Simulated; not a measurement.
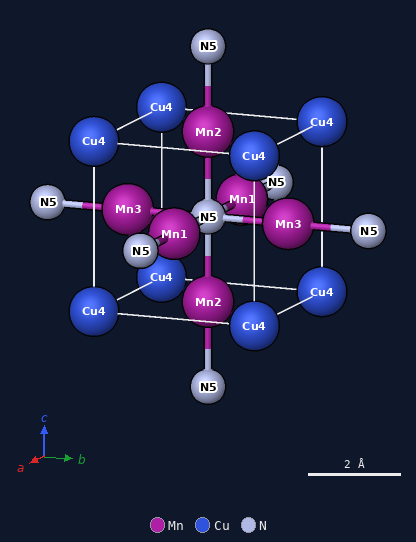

*The structure as given in the input (ball-and-stick view of the cell of the calculation, seen slightly off an axis; bonded neighbours outside the cell are drawn too; atoms are numbered from 1 in the order of the input).*

Single-point calculation, with input and output: Mn₃CuN

- system: Mn₃CuN (Pm-3m, 5 atoms in the cell)
- method: DFT, PBE, plane waves, PAW, no spin polarisation

The structure derives from a Materials Project entry. Figures and captions count atoms from 1; the log counts them from 0 in places.

Input:
```yaml
crystal:
  lattice:
    - [3.8183809007, 0.0, 0.0]
    - [0.0, 3.8183809007, 0.0]
    - [0.0, 0.0, 3.8183809007]
  atoms:
    - { symbol: Mn, position: [0.0, 0.5, 0.5] }
    - { symbol: Mn, position: [0.5, 0.5, 0.0] }
    - { symbol: Mn, position: [0.5, 0.0, 0.5] }
    - { symbol: Cu, position: [0.0, 0.0, 0.0] }
    - { symbol: "N", position: [0.5, 0.5, 0.5] }
basis:
  ecutwfc: 300
  ecutrho_ratio: 4
kpoints:
  mp_grid: { grid: [4, 4, 4] }
hamiltonian:
  xc: pbe
scf:
  occupations: { method: gaussian, width: 0.05 }
output:
  forces: true
  stress: true
  eigenvalues: true
```

Run on 1 thread of Intel Xeon @ 2.50GHz (Skylake/Cascade Lake), 64 GiB of memory available, shared host.

Launch command:
```bash
dft run input.yaml --threads 1 --pin off --max-ram 2560MiB --backend cpu --events-out ev --progress --plain --runs-dir out
```

What the program printed:
```
Warning: basis.ecutwfc = 300 eV is below the records' recommended 420 eV, and the density's cutoff is lower with it unless basis.ecutrho_ratio is high enough to keep the records' density cutoff: compare with a run at a higher cutoff
Warning: basis.ecutrho_ratio = 4 (ecutrho = 1200 eV) is below the records' recommended 1680 eV
Engine: dft, x86_64-unknown-linux-gnu
Pseudopotentials: kind: paw
Pseudopotential: Mn, paw, valence charge 15, recommended cutoff 420 eV (normal), Mn.paw
Pseudopotential: Cu, paw, valence charge 19, recommended cutoff 420 eV (normal), Cu.paw
Pseudopotential: N, paw, valence charge 5, recommended cutoff 420 eV (normal), N.paw
Functional definition: PBE
  parameter kappa = 0.804
  parameter beta = 0.06672455060314922
  exchange = pbe_x(kappa = kappa, mu = beta*pi^2/3)
  correlation = pbe_c(beta = beta)
Crystal: 5 atoms, lattice volume = 55.672 Å³
Basis set: ecut = 300 eV, 691 PW (Γ), exchange–correlation on 48×48×48 points (8 copies of the dense FFT grid, shifted against one another)
Bands: 42, of which v1, the nominal top of the filled ones, is band 35 counted from 1 (34 counted from 0)
Symmetry: 48 space group operations
Space group: Pm-3m (ITA 221), of the structure as read, at distance tolerance 3.8e-5 Å
k-points: 10 of 64
Non-local potential: Mn, projectors of the file, l = 0: 3, l = 1: 2, l = 2: 3, l = 3: 1
Non-local potential: Cu, projectors of the file, l = 0: 3, l = 1: 2, l = 2: 3, l = 3: 1
Non-local potential: N, projectors of the file, l = 0: 2, l = 1: 2, l = 2: 1
PAW form: soft (Blöchl's): semilocal exchange-correlation on the pseudo side does not see the compensation charge
PAW one-centre angular grid: Mn, 590 points (default); XC on 64 Gauss nodes
PAW one-centre angular grid: Cu, 590 points (default); XC on 64 Gauss nodes
PAW one-centre angular grid: N, 110 points (default); XC on 64 Gauss nodes
Initial density: superposition of atomic densities (neutral atoms: chi_scale 0, normalization atom), corrected by the library's trained network
Initial wavefunctions: pseudopotential atomic-orbital guess
Functional: x = pbe(κ = 0.804, μ = 0.2195149727645171), c = pbe(β = 0.06672455060314922)
SCF iter   1: F=—  HF=-18704.595595 eV  |F-HF|=—  |Δ(HF+E_count)|=         —  Δρ=1.73e-2  dr2=6.48e-2  ethr=1.77e-3  ⟨swp⟩=4.3  Hψ=1239  notcnv=0
preconditioner: auto → Kerker (q_TF=auto, 2.828 Å⁻¹)  [metal: Δε(μ)=0.040 eV  Ē_g=5.146 eV  σ=0.050 eV  W_gap=0.41  n_scr=18 (ndim 8)  ℏωp=30.3 eV  f_vac=0.000  D(μ)=5.78/eV (n_scr^D=80)]
SCF iter   2: F=—  HF=-18704.564168 eV  |F-HF|=—  |Δ(HF+E_count)|=   3.14e-2  Δρ=1.11e-2  dr2=3.20e-2  ethr=9.39e-5  ⟨swp⟩=2.0  Hψ=901  notcnv=0  defer=19
SCF iter   3: F=—  HF=-18704.562789 eV  |F-HF|=—  |Δ(HF+E_count)|=   1.38e-3  Δρ=4.47e-3  dr2=5.70e-3  ethr=4.64e-5  ⟨swp⟩=1.0  Hψ=401  notcnv=0  defer=19
SCF iter   4: F=—  HF=-18704.560865 eV  |F-HF|=—  |Δ(HF+E_count)|=   1.92e-3  Δρ=1.10e-3  dr2=2.70e-4  ethr=8.26e-6  ⟨swp⟩=2.0  Hψ=532  notcnv=0  defer=19
SCF iter   5: F=—  HF=-18704.560912 eV  |F-HF|=—  |Δ(HF+E_count)|=   4.64e-5  Δρ=3.45e-4  dr2=3.17e-5  ethr=3.92e-7  ⟨swp⟩=2.1  Hψ=570  notcnv=0  defer=19
SCF iter   6: F=—  HF=-18704.560019 eV  |F-HF|=—  |Δ(HF+E_count)|=   8.93e-4  Δρ=1.26e-4  dr2=9.93e-6  ethr=4.59e-8  ⟨swp⟩=2.0  Hψ=581  notcnv=0  defer=19
SCF iter   7: F=—  HF=-18704.560018 eV  |F-HF|=—  |Δ(HF+E_count)|=   7.06e-7  Δρ=4.60e-5  dr2=8.50e-7  ethr=1.44e-8  ⟨swp⟩=1.7  Hψ=442  notcnv=0  defer=19
SCF iter   8: F=-18704.560018 eV  HF=-18704.560018 eV  |F-HF|=5.44e-8  |Δ(HF+E_count)|=   1.87e-7  Δρ=1.33e-5  dr2=7.56e-8  ethr=1.45e-10  ⟨swp⟩=7.4  Hψ=1807  notcnv=0
SCF 1 converged in 8 iterations: F = -18704.560018 eV  dr2 = 7.56e-8
  greatest PAW one-centre occupation: 1.000 electrons in one spin orbital (limit 2), on the Mn atom at site 0 (counted from 0), in its partial waves of l = 1
```

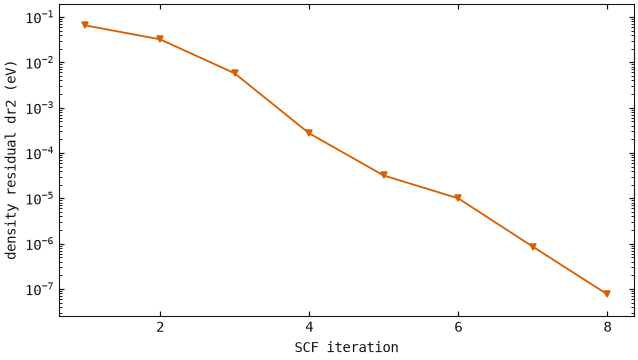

*Convergence of the self-consistent field: density residual dr2 against the SCF iteration.*

The residual falls at every step.

```
SCF converged after 8 iterations
Free energy (F): -18704.560018 eV
Harris-Foulkes:  -18704.560018 eV  (|F-HF|=5.44e-8)
Internal energy: -18704.554805 eV  (E = F + TS)
E sigma→0 (E₀):  -18704.557411 eV
Entropy (-TS):   -0.005213 eV (-1.043 meV/atom)
Fermi energy:    16.289156 eV
--- Per-component energies (eV) ---
  E_band       = -992.620299
  E_kinetic    = 1351.167260
  E_local      = -9763.499979  (includes V_loc(G=0)·N_el)
  E_nonlocal   = 1169.252254
  E_hartree    = 4137.268228
  E_xc         = -491.814550
  E_vxc        = -630.195963  (∫ρ·V_xc dr)
  E_paw        = -5700.900998  (= ΣΔE_a)
  E_vpaw       = -1393.867363  (= ΣTr[D̂ρ^β])
  E_aug_tail   = -0.003095  (compensation charges beyond the density's cutoff)
  E_ewald      = -9406.023926
  E_smearing   = -0.005213  (= −TS)
  E_closure    = 0.000000  (closes the sum)
  Σ components = -18704.560018   (vs F -18704.560018, Δ=0.00e0)
--- Forces (eV/Å), atoms counted from 1 ---
  atom   1  Mn     0.00000000     0.00000000     0.00000000
  atom   2  Mn     0.00000000    -0.00000000     0.00000000
  atom   3  Mn     0.00000000    -0.00000000    -0.00000000
  atom   4  Cu    -0.00000000     0.00000000    -0.00000000
  atom   5  N      0.00000000     0.00000000    -0.00000000
  max |Σ_I F_I| component: 3.42e-28 eV/Å
--- Stress (GPa, compression-positive) ---
      -18.964729      -0.000000       0.000000
       -0.000000     -18.964729       0.000000
        0.000000       0.000000     -18.964729
  P = ⅓ Tr σ = -18.9647 GPa (-189.647 kbar)
--- Band table (eV; the first three rows and the last of 10) ---
  k-point 0: bands = ["-96.2836", "-63.0586", "-63.0013", "-63.0013", "-53.6314", "-53.6314", "-53.6314", "-31.9816", "-31.9816", "-31.9816", "-31.6772", "-31.6772", "-31.6772", "-31.6645", "-31.6645", "-31.6645", "-1.0272", "9.6884", "11.6596", "11.6596", "11.6596", "12.4225", "12.4225", "12.7518", "12.7518", "12.7518", "14.3332", "14.3332", "14.3332", "15.2966", "15.2966", "16.3263", "16.3263", "16.5359", "16.5359", "16.5359", "17.3419", "17.3910", "17.3910", "17.3910", "19.8616", "20.8374"]
  k-point 1: bands = ["-96.2825", "-63.0513", "-63.0086", "-63.0012", "-53.6305", "-53.6305", "-53.6305", "-31.9685", "-31.9685", "-31.9606", "-31.6868", "-31.6838", "-31.6838", "-31.6798", "-31.6685", "-31.6685", "-0.7536", "9.6097", "10.9391", "11.2154", "11.2154", "12.6378", "12.6845", "12.9532", "13.2500", "13.2500", "14.1453", "14.4441", "14.4441", "14.9220", "15.4392", "16.1820", "16.2054", "16.2054", "16.2845", "16.4861", "17.0233", "17.2697", "17.2697", "17.4007", "19.9501", "20.1392"]
  k-point 2: bands = ["-96.2788", "-63.0395", "-63.0203", "-63.0012", "-53.6276", "-53.6276", "-53.6265", "-31.9520", "-31.9520", "-31.9325", "-31.7157", "-31.6933", "-31.6933", "-31.6762", "-31.6690", "-31.6690", "-0.4443", "8.7885", "10.9248", "10.9248", "11.8408", "12.5469", "12.9836", "13.2754", "13.7839", "13.7839", "13.8347", "14.0099", "14.2303", "14.2303", "15.6650", "15.7562", "16.1419", "16.1419", "16.2045", "16.4418", "16.5714", "17.1384", "17.1384", "17.4102", "19.8569", "20.5074"]
  k-point 9: bands = ["-96.2848", "-63.0200", "-63.0200", "-63.0200", "-53.6321", "-53.6321", "-53.6321", "-32.1785", "-31.8126", "-31.8126", "-31.7933", "-31.7933", "-31.7933", "-31.6041", "-31.6041", "-31.6041", "0.7646", "8.4568", "8.4568", "8.4568", "12.1940", "13.0699", "13.0699", "13.0699", "13.7200", "13.7200", "15.1817", "15.1817", "15.1817", "15.8182", "15.8182", "15.8182", "15.9400", "15.9400", "15.9400", "16.7178", "16.7178", "17.2426", "17.2426", "17.2426", "19.4780", "19.4780"]
```

Key numbers:

```tsv
quantity	value
outcome	converged
space group (tolerance 0.01 Å)	Pm-3m (221)
electrons treated	69
free energy	−18704.5600 eV
Fermi energy	16.289 eV
gap on the k-point mesh	none (metallic)
pressure	−18.96 GPa
largest force (length of the vector)	under 0.001 eV/Å
wall time	1.4 s
peak memory	0.36 GiB
```

Notes:

Settings chosen away from the usual ones: no spin polarisation. These settings are looser than, or depart from, a standard set-up, so the numbers are not reference values for this system. Warnings of the run: the cutoff is below the recommended one. The run has no spin polarisation, so a magnetic state may lie lower.
